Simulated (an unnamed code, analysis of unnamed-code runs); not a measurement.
# ScOF (P2_1/c): the host for defect calculations, part 2 of 2

Aim: the runs on the perfect crystal ScOF (P2_1/c) that a defect calculation needs first.

unnamed code; plane-wave PAW DFT, PBEsol; single point of the host's primitive cell on a dense mesh (the session's first sound run).

So far: The structure; Primitive cell on a dense mesh; Self-consistent run; Defect free supercell relaxed from its symmetric sites.

## Step 5: Defect free supercell relaxed from displaced atoms

This step: plane-wave PAW DFT, PBEsol; relaxation of the defect-free supercell from random displacements, a test of the host's stability (unnamed code).

The input, pristine.rattled/input.yaml:

```yaml
crystal:
  lattice:
    - [-0.899249505, 5.1244897808, 5.1352937698]
    - [4.2545133886, 0.0, 5.1297128978]
    - [5.1537628936, 5.1244897808, -0.005580872]
  atoms:
    - { symbol: Sc, position: [0.0341632625, 0.2538713985, 0.4378573216] }
    - { symbol: Sc, position: [0.5341632625, 0.7538713985, 0.9378573216] }
    - { symbol: Sc, position: [0.4378573216, 0.7741080175, 0.5341632625] }
    - { symbol: Sc, position: [0.9378573216, 0.2741080175, 0.0341632625] }
    - { symbol: Sc, position: [0.4658367375, 0.2461286015, 0.0621426784] }
    - { symbol: Sc, position: [0.9658367375, 0.7461286015, 0.5621426784] }
    - { symbol: Sc, position: [0.0621426784, 0.7258919825, 0.9658367375] }
    - { symbol: Sc, position: [0.5621426784, 0.2258919825, 0.4658367375] }
    - { symbol: O, position: [0.107224651, 0.9047188922, 0.6389819877] }
    - { symbol: O, position: [0.607224651, 0.4047188922, 0.1389819877] }
    - { symbol: O, position: [0.1389819877, 0.3490744691, 0.107224651] }
    - { symbol: O, position: [0.6389819877, 0.8490744691, 0.607224651] }
    - { symbol: O, position: [0.392775349, 0.5952811078, 0.8610180123] }
    - { symbol: O, position: [0.892775349, 0.0952811078, 0.3610180123] }
    - { symbol: O, position: [0.3610180123, 0.1509255309, 0.392775349] }
    - { symbol: O, position: [0.8610180123, 0.6509255309, 0.892775349] }
    - { symbol: F, position: [0.0217943684, 0.6372655545, 0.3054678031] }
    - { symbol: F, position: [0.5217943684, 0.1372655545, 0.8054678031] }
    - { symbol: F, position: [0.3054678031, 0.5354722739, 0.5217943684] }
    - { symbol: F, position: [0.8054678031, 0.0354722739, 0.0217943684] }
    - { symbol: F, position: [0.4782056316, 0.8627344455, 0.1945321969] }
    - { symbol: F, position: [0.9782056316, 0.3627344455, 0.6945321969] }
    - { symbol: F, position: [0.1945321969, 0.9645277261, 0.9782056316] }
    - { symbol: F, position: [0.6945321969, 0.4645277261, 0.4782056316] }
basis:
  ecutwfc: 420
  xc_grid: 2
hamiltonian:
  xc: pbesol
kpoints:
  mp_grid: { grid: [1, 1, 1] }
scf:
  occupations: { method: fermi_dirac, width: 0.01 }
  max_iter: 80
output:
  forces: true
relax:
  f_tol: 0.01
  max_steps: 120
  random_displacement: { amplitude: 0.08, seed: 57 }
checkpoint:
  write: "../pristine.rattled.run"
  compress: false
  write_wavefunctions: false
  write_every: 100000
```

Command:

```bash
$ dft run input.yaml --threads 4 --pin off --max-ram 7536MiB --backend cpu --events-out ev --progress --plain --runs-dir out
```

Numbers of over 12 decimals in the logs are rounded to 6 here.

Output:

```text
[...]
Crystal: 24 atoms, lattice volume = 271.199 Å³
Basis set: ecut = 420 eV, 5315 PW (Γ), exchange–correlation on 100×90×100 points (8 copies of the dense FFT grid, shifted against one another)
Bands: 120, of which v1, the nominal top of the filled ones, is band 96 counted from 1 (95 counted from 0)
Symmetry: 1 space group operations
k-points: 1
[...]
SCF iter   1: F=—  HF=-27828.978534 eV  |F-HF|=—  |Δ(HF+E_count)|=         —  Δρ=1.58e-2  dr2=4.79e-1  ethr=1.77e-3  ⟨swp⟩=4.0  Hψ=427  notcnv=0  defer=7
[...]
SCF iter   8: F=-27828.856630 eV  HF=-27828.856630 eV  |F-HF|=7.93e-8  |Δ(HF+E_count)|=   9.50e-9  Δρ=6.10e-6  dr2=1.28e-7  ethr=1.30e-9  ⟨swp⟩=4.0  Hψ=294  notcnv=0
SCF 1 converged in 8 iterations: F = -27828.856630 eV  dr2 = 1.28e-7
[...]
relax step   1: F+E_penalty+E_count = -27828.85662983 eV  Δ(F+E_penalty+E_count) = +0.000e0 eV  max|allowed force component| = 1.658e0 eV/Å  Δτ_max = 0.0000 Å  (8 SCF iters, dr2 threshold 2.50e-6 eV, accepted)
[...]
relax step   2: F+E_penalty+E_count = -27829.49816508 eV  Δ(F+E_penalty+E_count) = -6.415e-1 eV  max|allowed force component| = 6.238e-1 eV/Å  Δτ_max = 0.1169 Å  (6 SCF iters, dr2 threshold 1.00e-4 eV, accepted)
relax step   3: F+E_penalty+E_count = -27829.72203727 eV  Δ(F+E_penalty+E_count) = -2.239e-1 eV  max|allowed force component| = 5.504e-2 eV/Å  Δτ_max = 0.1831 Å  (6 SCF iters, dr2 threshold 2.43e-5 eV, accepted)
relax step   4: F+E_penalty+E_count = -27829.72702905 eV  Δ(F+E_penalty+E_count) = -4.992e-3 eV  max|allowed force component| = 1.100e-2 eV/Å  Δτ_max = 0.0323 Å  (6 SCF iters, dr2 threshold 1.89e-7 eV, accepted)
SCF iter   1: F=—  HF=-27829.727212 eV  |F-HF|=—  |Δ(HF+E_count)|=         —  Δρ=3.08e-4  dr2=1.13e-4  ethr=5.21e-7  ⟨swp⟩=2.0  Hψ=217  notcnv=0  defer=17
[...]
SCF iter   5: F=-27829.727101 eV  HF=-27829.727101 eV  |F-HF|=4.00e-10  |Δ(HF+E_count)|=   1.20e-8  Δρ=2.82e-6  dr2=1.11e-8  ethr=5.21e-11  ⟨swp⟩=4.0  Hψ=321  notcnv=0
SCF 5 converged in 5 iterations: F = -27829.727101 eV  dr2 = 1.11e-8
relax step   5: F+E_penalty+E_count = -27829.72710056 eV  Δ(F+E_penalty+E_count) = -7.151e-5 eV  max|allowed force component| = 1.082e-3 eV/Å  Δτ_max = 0.0026 Å  (5 SCF iters, accepted)
SCF converged after 5 iterations
Free energy (F): -27829.727101 eV
[...]
Internal energy: -27829.727101 eV  (E = F + TS)
E sigma→0 (E₀):  -27829.727101 eV
Fermi energy:    9.667093 eV
[...]
--- Forces (eV/Å), atoms counted from 1 ---
  atom   1  Sc     0.00036541    -0.00040352    -0.00013197
  atom   2  Sc     0.00074165    -0.00028337     0.00001095
  atom   3  Sc    -0.00062787    -0.00045931     0.00033706
  atom   4  Sc    -0.00033141    -0.00024775    -0.00000967
  atom   5  Sc    -0.00049584     0.00048181     0.00013069
  atom   6  Sc    -0.00071905     0.00046490     0.00013036
  atom   7  Sc     0.00042467     0.00022509    -0.00032291
  atom   8  Sc     0.00065041     0.00018619    -0.00013065
  atom   9  O     -0.00069682    -0.00026237    -0.00060904
  atom  10  O     -0.00092286    -0.00022462    -0.00043578
  atom  11  O      0.00102084     0.00009125     0.00048809
  atom  12  O      0.00065118     0.00043465     0.00077219
  atom  13  O      0.00108216     0.00008632     0.00054787
  atom  14  O      0.00086459     0.00014237     0.00056178
  atom  15  O     -0.00087776    -0.00012607    -0.00067178
  atom  16  O     -0.00104965    -0.00002203    -0.00033825
  atom  17  F     -0.00016089    -0.00023334     0.00009480
  atom  18  F     -0.00031954    -0.00017527    -0.00008442
  atom  19  F      0.00043079    -0.00049465    -0.00008049
  atom  20  F     -0.00009872    -0.00026586     0.00011972
  atom  21  F      0.00022367     0.00006396     0.00000431
  atom  22  F      0.00019029     0.00014584    -0.00005457
  atom  23  F     -0.00006229     0.00034024     0.00006271
  atom  24  F     -0.00029115     0.00052194    -0.00036429
  max |Σ_I F_I| component: 2.67e-5 eV/Å
--- Relaxed structure (5 steps of the walk, 5 accepted, 0 SCFs on fresh bases) ---
  F+E_penalty+E_count = -27829.72710056 eV   max|allowed force component| = 1.082e-3 eV/Å
  atoms:
    - { symbol: Sc, position: [0.036072, 0.256103, 0.436718] }
    - { symbol: Sc, position: [0.536069, 0.756096, 0.936720] }
    - { symbol: Sc, position: [0.438939, 0.778344, 0.533850] }
    - { symbol: Sc, position: [0.938939, 0.278348, 0.033848] }
    - { symbol: Sc, position: [0.467516, 0.249767, 0.062426] }
    - { symbol: Sc, position: [0.967511, 0.749774, 0.562430] }
    - { symbol: Sc, position: [0.064648, 0.727525, 0.965297] }
    - { symbol: Sc, position: [0.564648, 0.227524, 0.465294] }
    - { symbol: O, position: [0.109168, 0.907979, 0.638251] }
    - { symbol: O, position: [0.609167, 0.407980, 0.138251] }
    - { symbol: O, position: [0.140471, 0.351837, 0.106943] }
    - { symbol: O, position: [0.640462, 0.851842, 0.606949] }
    - { symbol: O, position: [0.394422, 0.597883, 0.860893] }
    - { symbol: O, position: [0.894419, 0.097890, 0.360897] }
    - { symbol: O, position: [0.363116, 0.154033, 0.392199] }
    - { symbol: O, position: [0.863111, 0.654035, 0.892203] }
    - { symbol: F, position: [0.042976, 0.638891, 0.301252] }
    - { symbol: F, position: [0.542973, 0.138904, 0.801243] }
    - { symbol: F, position: [0.303477, 0.524119, 0.540749] }
    - { symbol: F, position: [0.803464, 0.024116, 0.040765] }
    - { symbol: F, position: [0.460614, 0.866976, 0.197894] }
    - { symbol: F, position: [0.960618, 0.366974, 0.697899] }
    - { symbol: F, position: [0.200115, 0.981745, 0.958390] }
    - { symbol: F, position: [0.700126, 0.481770, 0.458372] }
```

The job ended after 2.6 s (4 threads of Intel Xeon 6975P-C (Granite Rapids), shared host; peak memory 0.62 GiB).

The steps of the relaxation:

```csv
step,energy less that of the first step (eV),largest force component (eV/Å)
1,0.0000,1.6583
2,-0.6415,0.6238
3,-0.8654,0.0550
4,-0.8704,0.0110
5,-0.8705,0.0011
```

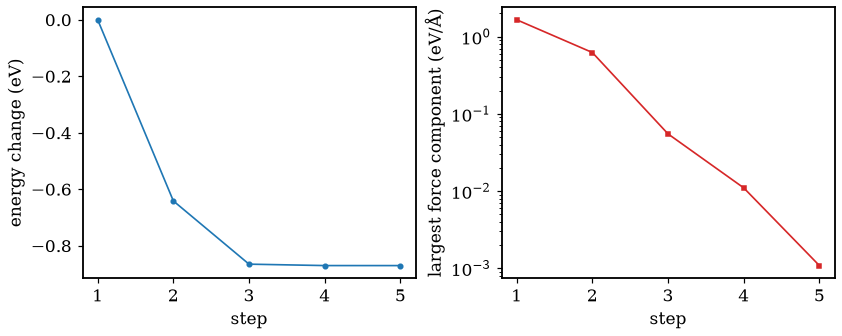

Energy and largest force along the relaxation.

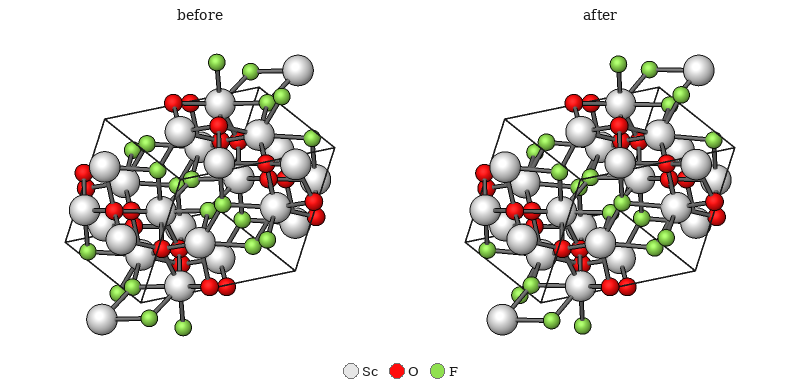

The structure before and after the relaxation, drawn at the same scale.

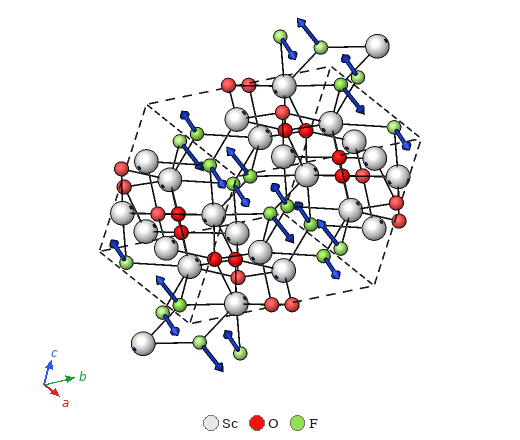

Displacements in the relaxation from the typed sites, exaggerated, the mean shift taken out; the longest in the cell stands for 0.13 Å. Some periodic images of atoms are drawn too.

The atoms that moved most (Å, from the sites as typed, ahead of the random displacement, the mean shift of all atoms taken out):

```
atom      dx      dy      dz  length
 F24  -0.043  -0.080   0.093   0.130
 F20   0.043   0.080  -0.093   0.130
 F17  -0.043   0.080   0.093   0.130
 F18  -0.043   0.080   0.093   0.130
 F21   0.043  -0.080  -0.093   0.130
 F23  -0.043  -0.080   0.093   0.130
 F19   0.043   0.080  -0.093   0.130
 F22   0.043  -0.080  -0.093   0.130
```

The relaxed structure:

```xyz
24
Lattice="-0.8992 5.1245 5.1353 4.2545 0.0000 5.1297 5.1538 5.1245 -0.0056" Properties=species:S:1:pos:R:3 pbc="T T T"
Sc    3.3079    2.4228    1.4965
Sc    7.5624    7.5473    6.6262
Sc    5.6681    4.9850    6.2438
Sc    0.5143    4.9850    6.2494
Sc    0.9640    2.7157    3.6817
Sc    5.2185    7.8402    8.8114
Sc    8.0120    5.2779    4.0586
Sc    2.8583    5.2779    4.0642
O     7.0542    3.8301    5.2147
O     1.9005    3.8301    5.2203
O     1.9217    1.2679    2.5256
O     6.1763    6.3923    7.6553
O     6.6259    6.4328    5.0876
O     1.4721    6.4329    5.0932
O     2.3501    3.8706    2.6527
O     6.6047    8.9951    7.7824
F     4.2321    1.7640    3.4963
F     4.2321    6.8884    3.4964
F     4.7439    4.3262    4.2440
F    -0.4098    4.3262    4.2495
F     4.2943    3.3745    6.8116
F     4.2943    8.4991    6.8116
F     8.9362    5.9368    6.0584
F     3.7825    5.9367    6.0641
```

The relaxation ends 36 meV an atom lower than the displaced start, with a largest force component of 0.0011 eV/Å.

## Step 6: Results

```json
{"supercell relaxed in its symmetry less the displaced and relaxed one": "0.000 eV", "energy an atom at the zone centre alone less that on the dense mesh": "0.019 eV"}
```

Step 4: First to last step the energy falls by 0.067 eV; the largest move, 0.13 Å, is that of F17 and 7 other atoms alike. Step 5: The energy fell by 0.870 eV from the randomly displaced start; against the sites as typed, F24 ends farthest off, by 0.13 Å, once the mean shift is taken out. The displaced cell ends within 0.01 eV of the symmetric one relaxed in its symmetry, so no lower structure shows in this supercell. All at zero temperature.

[Logs are printed without paths, hosts, clocks, repeated set-up lines and the standing remarks that a program may print on its own settings, such as how far it seeks lower states.]

[Hosts, paths, dates, database ids (printed as entryN), source tags and the programs' standing remarks are cut or masked in the printed files.]

[Runs of the host that timed out are not shown.]

[For some hosts the program warned that the k-mesh of the response run may be too coarse for force constants and the static dielectric constant; such warnings are not always shown.]
